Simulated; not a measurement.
# Band structure of Sn, by shell

Sn, tetragonal, space group I4₁/amd (No. 141); a = 5.839 Å and c = 3.188 Å. Computed with LDA (a plane-wave cutoff of 420 eV and 14 × 14 × 14 k-points). The size of the dots shows how much of each state lies on each shell, as shares of the weight projected on atoms.

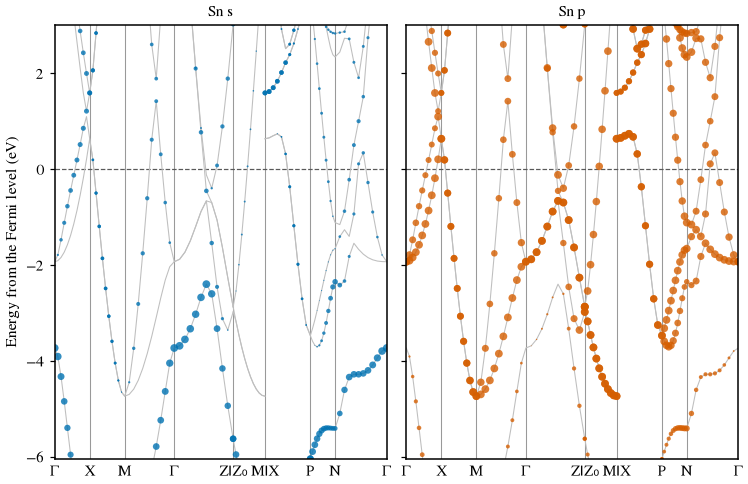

Within 0.3 eV of the Fermi level the states on these lines have 84 % of their weight on Sn p and 16 % on Sn s. No spin–orbit coupling is included, which for Sn changes the bands noticeably.

Cost of the run (SCF, bands and DOS, LDA, Sn, 2 atoms, k-mesh 14×14×14, cutoff 420 eV, dense mesh 24×24×24): 9.7 s of wall time on 2 threads of AMD EPYC 9R45 (Zen 5), shared host.
